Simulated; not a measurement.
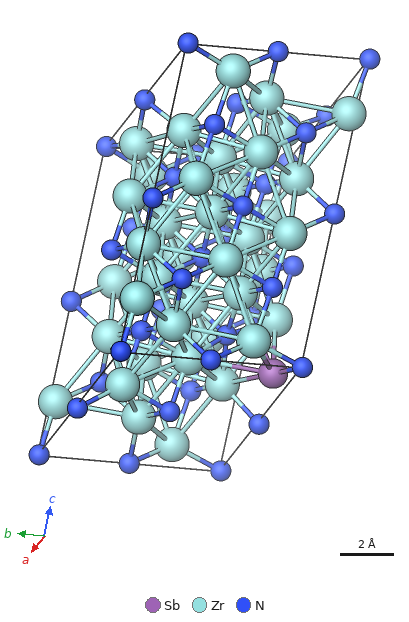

**Figure 1.** The input geometry (ball-and-stick view of the cell of the calculation, seen at an oblique angle).

# Run report: Zr31SbN16, single-point calculation (part 1 of 2)

The run: single-point calculation of Zr31SbN16 (defect cell, 48 atoms in the cell). Method and program: DFT PBE, scalar-relativistic, plane waves, PAW, spin-polarised.

The structure derives from a Materials Project entry.

### What the program printed
```
Warning: checkpoint.read: spin seed differs: saved 89ecd4b1b603…, current 083a080d8c0e…; the loaded state replaces the seed-built initial guess (but the starting_ns of a DFT+U solve that opens without the state's occupation matrices), so the run may converge into the producing seed's basin, or, where the symmetry group that follows from this deck's starting moments and starting_ns does not hold the saved magnetisation, lose that magnetisation at its first build. Where atoms have moved since the state was saved, this difference can also decide whether moments are moved with them. A self-consistent run of this deck without the state starts from its starting moments and, under a DFT+U term, its starting_ns
scf.n_extra_bands = 18 over 234 filled bands (N_el = 467.0): the run solves 252 bands
Engine: dft, aarch64-unknown-linux-gnu
Pseudopotentials: kind: paw
Pseudopotential: Sb, paw, valence charge 15, recommended cutoff 420 eV (normal), Sb.paw
Pseudopotential: Zr, paw, valence charge 12, recommended cutoff 420 eV (normal), Zr.paw
Pseudopotential: N, paw, valence charge 5, recommended cutoff 420 eV (normal), N.paw
Functional definition: PBE
  parameter kappa = 0.804
  parameter beta = 0.06672455060314922
  exchange = pbe_x(kappa = kappa, mu = beta*pi^2/3)
  correlation = pbe_c(beta = beta)
Crystal: 48 atoms, lattice volume = 775.362 Å³
Basis set: ecut = 420 eV, 15061 PW (Γ), exchange–correlation on 120×120×180 points (8 copies of the dense FFT grid, shifted against one another)
Bands: 252, of which v1, the nominal top of the filled ones, is band 234 counted from 1 (233 counted from 0)
Symmetry: 1 space group operations
Space group: P1 (ITA 1), of the structure as read, at distance tolerance 9.2e-5 Å
k-points: 8
Non-local potential: Sb, projectors of the file, l = 0: 2, l = 1: 2, l = 2: 2, l = 3: 2
Non-local potential: Zr, projectors of the file, l = 0: 3, l = 1: 2, l = 2: 2, l = 3: 2
Non-local potential: N, projectors of the file, l = 0: 2, l = 1: 2, l = 2: 1
PAW form: soft (Blöchl's): semilocal exchange-correlation on the pseudo side does not see the compensation charge
PAW one-centre angular grid: Sb, 590 points (default); XC on 64 Gauss nodes
PAW one-centre angular grid: Zr, 590 points (default); XC on 64 Gauss nodes
PAW one-centre angular grid: N, 110 points (default); XC on 64 Gauss nodes
Initial density: read from a saved state, or passed on in memory by an earlier SCF of this step, an earlier step, the calling program or the single point that the run made first
Stability of the state it starts from, as read at its close in the collinear treatment: not read negative (Ritz values of 1 − χ₀K, real part plus size of imaginary part, from 1.3 to 1.4, by its mixing steps under no symmetry); its run was given moments
Initial wavefunctions: pseudopotential atomic-orbital guess
Functional: x = pbe(κ = 0.804, μ = 0.2195149727645171), c = pbe(β = 0.06672455060314922)
iter 1 solved again at ethr=4.04e-7 eV; its pass at ethr=3.10e-3 eV (dr2=1.88e-3 eV) is discarded
SCF iter   1: F=—  HF=-142384.281283 eV  |F-HF|=—  |Δ(HF+E_count)|=         —  Δρ=1.69e-6 (↑1.68e-6 ↓1.69e-6)  dr2=1.04e-7  dr2_m=1.51e-11  M=-0.000 μB ∫|m|=0.000 μB  β_m=0.30  ethr=4.04e-7  ⟨swp⟩=3.1  Hψ=25776  notcnv=0
eigensolver tolerance schedule: the retry pair's looser diagonalisation over-reported the residual by 18086.11 of it (diagonalisation noise at an unbounded share of the residual, at the tolerance the schedule requests for it); recorded, not acted on — ethr = c·dr2/N_el stays at c = 1.0e-1
preconditioner: auto → Kerker (q_TF=auto, 2.507 Å⁻¹)  [metal: Δε(μ)=0.020 eV  Ē_g=5.685 eV  σ=0.050 eV  W_gap=0.21  n_scr=196 (ndim 8)  ℏωp=19.3 eV  f_vac=0.000  D(μ)=20.82/eV (n_scr^D=132)]
spin=Collinear: Kerker preconditioning applied to the charge; magnetization (m = ρ↑ − ρ↓) channel mixes plain (no charge-response kernel on spin).
SCF iter   2: F=—  HF=-142384.282106 eV  |F-HF|=—  |Δ(HF+E_count)|=   8.23e-4  Δρ=7.96e-7 (↑7.93e-7 ↓7.96e-7)  dr2=2.81e-8  dr2_m=9.79e-12  M=-0.000 μB ∫|m|=0.000 μB  β_m=0.40  ethr=2.14e-11  ⟨swp⟩=4.1  Hψ=17986  notcnv=0
SCF iter   3: F=-142384.282106 eV  HF=-142384.282106 eV  |F-HF|=3.61e-9  |Δ(HF+E_count)|=   3.67e-9  Δρ=3.68e-7 (↑3.62e-7 ↓3.68e-7)  dr2=7.04e-9  dr2_m=4.37e-12  M=-0.000 μB ∫|m|=0.000 μB  ethr=6.01e-12  ⟨swp⟩=1.0  Hψ=9361  notcnv=0
SCF 1 converged in 3 iterations: F = -142384.282106 eV  dr2 = 7.04e-9
  greatest PAW one-centre occupation: 0.996 electrons in one spin orbital (limit 2), on the Sb atom at site 0 (counted from 0), in its partial waves of l = 2
NSCF: frozen V_eff on 8 k-points
SCF converged after 3 iterations
Magnetization: -0.0000 μB (233.5000 up, 233.5000 down)
Absolute magnetization: 0.0000 μB (∫|ρ↑−ρ↓|, with the PAW one-centre terms)
Spin contamination: 0.0000 ħ² per cell (⟨S²⟩ above its minimum at these occupations)
Per-site moments (μB) at R_I (Å): [(2.024357928636634e-8, 0.9540839938223954), (-1.9988512823094587e-7, 0.9361174137260336), (1.221812153466678e-7, 0.9315839312776375), (1.1707569164088254e-7, 0.9250582946809854), (1.9641403167271492e-7, 0.9377643891867623), (2.0189854203218072e-7, 0.9343835325243185), (1.9852736461156e-7, 0.9277881064322935), (1.5809674099668437e-7, 0.9241482081258194), (3.585222684176151e-8, 0.934994814129833), (2.9153007456228364e-9, 0.9392561029146779), (-3.022177772675237e-7, 0.93638206293768), (-3.65474153638431e-7, 0.9314703548106151), (-7.934177872066112e-8, 0.8679255237218255), (-1.0412806231089209e-7, 0.9332773515207079), (-1.6490664112282439e-7, 0.9263589561679788), (-7.691330546626672e-8, 0.8633169138013682), (8.623575830865707e-8, 0.9337107621991694), (1.6444006225903915e-8, 0.9343375896816893), (-3.3388796765456385e-8, 0.93153681805745), (5.091082565413574e-8, 0.9351221757673421), (-3.8658382693546366e-8, 0.9365282490132051), (-1.79243669308714e-7, 0.9346542147112791), (-8.243970954849639e-8, 0.9340580401881126), (-3.770354381173716e-8, 0.9315391650688403), (2.8792381030459686e-7, 0.9357689463307728), (-6.908467025024267e-8, 0.9350175318201093), (-4.1164033350321377e-8, 0.928955867380759), (-8.24739418884474e-9, 0.93688699685194), (6.172272450283823e-8, 0.9347457802552049), (9.270940735172197e-8, 0.9327593849473617), (-3.84315803445224e-9, 0.9354795641624958), (-3.835145705526467e-8, 0.9348281278124003), (-3.579886069835191e-7, 0.8876457323520831), (-4.9228860083365766e-9, 0.9337107621991694), (-2.6643995037673146e-8, 0.9332773515207079), (2.2216824486337807e-8, 0.9250582946809854), (-2.3734424469483835e-8, 0.9347457802552049), (-6.634559058042987e-8, 0.9327593849473617), (-7.612846724525033e-8, 0.9340580401881126), (-4.135312951180724e-8, 0.9315391650688403), (-2.520477359144482e-8, 0.9241482081258194), (-3.670820805693091e-8, 0.9315839312776375), (-7.608515294866845e-9, 0.9345087313815306), (-3.679550581345625e-7, 0.8633169138013682), (-3.8893066192040145e-7, 0.8679255237218255), (8.107946670624378e-9, 0.9277881064322935), (-6.485514262760438e-10, 0.9263589561679788), (2.979177388180924e-8, 0.9148624369410338)]
Free energy (F): -142384.282106 eV
Harris-Foulkes:  -142384.282106 eV  (|F-HF|=3.61e-9)
Internal energy: -142384.256079 eV  (E = F + TS)
E sigma→0 (E₀):  -142384.269093 eV
Entropy (-TS):   -0.026027 eV (-0.542 meV/atom)
Fermi energy:    14.974750 eV
--- Per-component energies (eV) ---
  E_band       = -2312.401459
  E_kinetic    = 12672.875791
  E_local      = -22677.883846  (includes V_loc(G=0)·N_el)
  E_nonlocal   = 3536.049057
  E_hartree    = 7358.988019
  E_xc         = -6146.168150
  E_vxc        = -7284.862008  (∫ρ·V_xc dr)
  E_paw        = -98174.640795  (= ΣΔE_a)
  E_vpaw       = -3276.559795  (= ΣTr[D̂ρ^β])
  E_aug_tail   = 0.002183  (compensation charges beyond the density's cutoff)
  E_ewald      = -38953.478338
  E_smearing   = -0.026027  (= −TS)
  E_closure    = 0.000000  (closes the sum)
  Σ components = -142384.282106   (vs F -142384.282106, Δ=0.00e0)
--- Forces (eV/Å), atoms counted from 1 ---
  atom   1  Sb     0.01190362     0.01182730    -0.00656242
  atom   2  Zr     0.00128844    -0.00058766    -0.00009553
  atom   3  Zr     0.00397727    -0.00393275    -0.00592991
  atom   4  Zr     0.00200145    -0.00043933    -0.00086156
  atom   5  Zr    -0.00494094     0.00409544    -0.00451584
  atom   6  Zr     0.00526651    -0.00433604    -0.00778398
  atom   7  Zr    -0.00099322     0.00077485    -0.01828378
  atom   8  Zr    -0.00601835     0.00025139     0.00031351
  atom   9  Zr     0.00617395    -0.00501856     0.00098682
  atom  10  Zr     0.00133212    -0.00291103    -0.00628091
  atom  11  Zr    -0.00906850    -0.00239401     0.00099406
  atom  12  Zr     0.00623023     0.00692940    -0.00782660
  atom  13  Zr    -0.00423470     0.00099254    -0.01461162
  atom  14  Zr    -0.00846816     0.00355169    -0.00531671
  atom  15  Zr    -0.00149743     0.00285377    -0.00925934
  atom  16  Zr    -0.00543099    -0.00222023    -0.00260331
  atom  17  Zr    -0.02060297     0.00653730     0.01843677
  atom  18  Zr    -0.00666666     0.00004256     0.00808488
  atom  19  Zr     0.00491450     0.00524276     0.00191099
  atom  20  Zr    -0.00320576    -0.00432087    -0.00335574
  atom  21  Zr    -0.00727306     0.00071434    -0.00406806
  atom  22  Zr     0.01305854     0.01144312     0.01423346
  atom  23  Zr     0.00097717     0.00827060     0.01536468
  atom  24  Zr    -0.00300887     0.00369850    -0.00589279
  atom  25  Zr     0.00225459    -0.01261767     0.00845322
  atom  26  Zr     0.00080758    -0.00472028     0.00971610
  atom  27  Zr     0.01505049     0.00446730     0.01462261
  atom  28  Zr    -0.00226408    -0.00214580     0.00944095
  atom  29  Zr    -0.00078826    -0.00887379     0.00170596
  atom  30  Zr     0.00202633    -0.00251365     0.01181699
  atom  31  Zr    -0.00098710    -0.00005558     0.00300849
  atom  32  Zr     0.00596673     0.00683565     0.01420872
  atom  33  N     -0.00522400    -0.00108785    -0.00285545
  atom  34  N      0.00111952    -0.00659522    -0.01257675
  atom  35  N     -0.00178422    -0.00006516    -0.00209340
  atom  36  N     -0.00072513     0.00152489    -0.00656434
  atom  37  N      0.00014721    -0.00175958     0.00104487
  atom  38  N     -0.00440072    -0.00218487    -0.01805096
  atom  39  N      0.00206804    -0.00250099    -0.00263384
  atom  40  N      0.00205813    -0.00607608    -0.00566145
  atom  41  N      0.00268405     0.00478354    -0.00214031
  atom  42  N     -0.00105132     0.00446535     0.00118052
  atom  43  N     -0.00188723     0.00124546     0.00293514
  atom  44  N      0.00542647    -0.00369504    -0.00835137
  atom  45  N     -0.00489546    -0.01244435     0.00657967
  atom  46  N      0.00717319     0.00083489     0.00938249
  atom  47  N     -0.00099751     0.00261826     0.00390563
  atom  48  N      0.00250494    -0.00049695     0.00585255
  max |Σ_I F_I| component: 7.55e-6 eV/Å
--- Band table (eV; the first three rows and the last of 16) ---
  k-point 0 ↑: bands = ["-33.7959", "-33.7554", "-33.7491", "-33.7327", "-33.7220", "-33.7100", "-33.7023", "-33.6936", "-33.6841", "-33.6726", "-33.6528", "-33.6377", "-33.6316", "-33.6293", "-33.6244", "-33.6163", "-33.6100", "-33.6067", "-33.6036", "-33.5944", "-33.5897", "-33.5852", "-33.5826", "-33.5747", "-33.5740", "-33.5668", "-33.5470", "-33.5246", "-33.5038", "-33.4853", "-33.4790", "-14.4857", "-14.4602", "-14.4390", "-14.3359", "-14.3211", "-12.6282", "-12.4143", "-12.3862", "-12.2960",
      "-12.2837", "-12.2759", "-12.2623", "-12.2543", "-12.2440", "-12.2263", "-12.2161", "-12.1681", "-12.1395", "-12.1288", "-12.1183", "-12.1148", "-12.0983", "-12.0789", "-12.0443", "-12.0326", "-12.0144", "-11.9901", "-11.9862", "-11.9680", "-11.9573", "-11.9545", "-11.9504", "-11.9304", "-11.9278", "-11.9119", "-11.8969", "-11.8940", "-11.8807", "-11.8748", "-11.8701", "-11.8510", "-11.8402", "-11.8304", "-11.8199", "-11.8103", "-11.8037", "-11.7770", "-11.7648", "-11.7579",
      "-11.7383", "-11.7266", "-11.7105", "-11.6962", "-11.6913", "-11.6671", "-11.6536", "-11.6491", "-11.6379", "-11.6297", "-11.6207", "-11.6131", "-11.6089", "-11.6042", "-11.5906", "-11.5861", "-11.5820", "-11.5745", "-11.5683", "-11.5678", "-11.5593", "-11.5510", "-11.5336", "-11.5310", "-11.5240", "-11.5203", "-11.5177", "-11.5116", "-11.5061", "-11.4944", "-11.4838", "-11.4805", "-11.4666", "-11.4618", "-11.4563", "-11.4474", "-11.4424", "-11.4371", "-11.4241", "-11.4205",
      "-11.4079", "-11.4063", "-11.3918", "-11.3813", "-11.3653", "-11.3589", "-11.3519", "-11.3303", "-11.3019", "-0.3866", "0.0199", "0.1856", "0.3160", "0.4709", "0.4876", "0.5121", "0.5285", "0.5359", "0.5620", "0.5849", "0.6030", "0.6879", "0.8751", "0.9198", "1.1789", "5.0890", "8.9069", "9.0036", "9.0309", "9.0487", "9.0996", "9.1490", "9.2334", "9.3017", "9.3835", "9.4547", "9.5551", "9.6472", "9.6831", "9.6901",
      "9.7442", "9.8500", "9.9069", "9.9870", "10.1572", "10.2152", "10.2991", "10.3148", "10.3393", "10.4111", "10.4121", "10.4542", "10.5108", "10.5982", "10.6554", "10.7079", "10.7299", "10.7348", "10.7551", "10.8185", "10.8342", "10.8698", "10.8975", "10.9219", "10.9745", "10.9848", "11.1196", "11.3227", "11.4258", "11.4618", "11.5209", "11.5427", "11.5615", "11.6871", "11.7980", "12.1258", "12.4587", "12.7805", "13.0805", "13.1083",
      "13.1223", "13.2047", "13.2650", "13.3025", "13.3819", "13.4055", "13.4759", "13.4935", "13.6246", "13.6922", "13.7775", "13.8140", "13.9209", "13.9445", "13.9586", "14.0328", "14.0535", "14.0808", "14.1175", "14.1423", "14.1592", "14.1783", "14.1908", "14.2298", "14.2651", "14.3134", "14.3290", "14.6128", "14.6608", "14.7570", "14.8123", "14.9745", "15.0254", "15.1976", "15.2433", "15.2535", "15.3096", "15.3809", "15.4977", "15.5758",
      "15.6511", "15.7294", "15.8191", "15.8637", "15.9138", "15.9653", "16.0594", "16.1363", "16.1751", "16.2067", "16.2776", "16.3238"]
```

The run behind this (48 atoms in its input, 3 SCF iterations) took 7.7 min of wall time on 8 threads of Arm Neoverse V1, with a peak memory of 9.8 GiB. Command: `dft run input.yaml --threads 8 --pin off --max-ram 16384MiB --backend cpu --events-out ev --progress --plain --runs-dir out`. The host was shared, and the program was a development build.
